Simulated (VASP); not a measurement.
# Bands of FeNi along high-symmetry lines by spin

Tetrataenite (FeNi), tetragonal, space group P4/mmm (No. 123), with a = 2.463 Å and c = 3.542 Å. Calculated in VASP with the PBEsol functional (9 × 9 × 6 k-points). The cell of 2 atoms carries a moment of 3.17 μB. Zero is the Fermi level, the same for both spins.

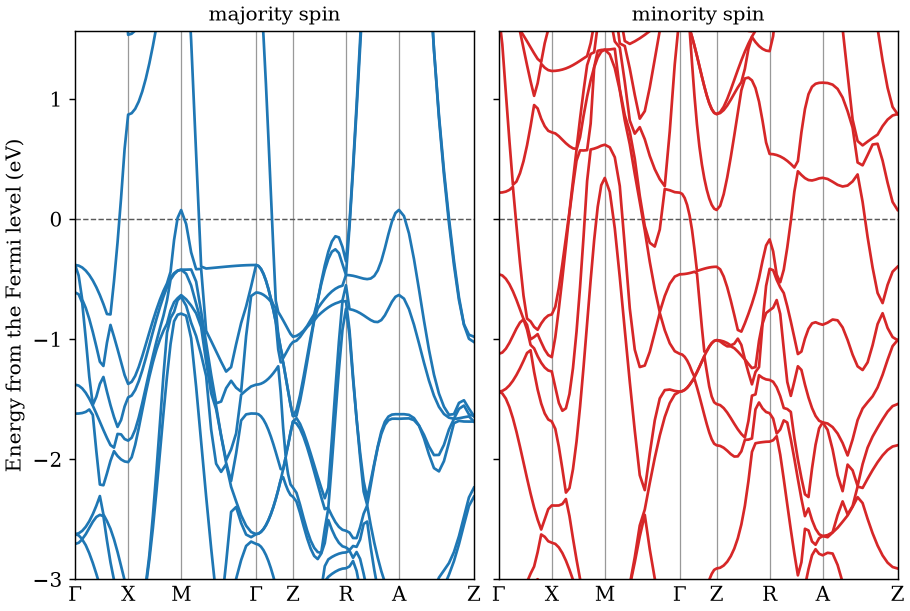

Three majority bands cross the Fermi level. Four minority bands cross the Fermi level. The bands are those of this one magnetic state; whether another order of the moments lies lower isn't tested here.

Run time: 85 s on 4 MPI ranks of AMD EPYC 7R43 (Zen 3), shared host (VASP, SCF and bands, PBEsol, spin-polarised, FeNi, 2 atoms, k-mesh 9×9×6, cutoff 800 eV).
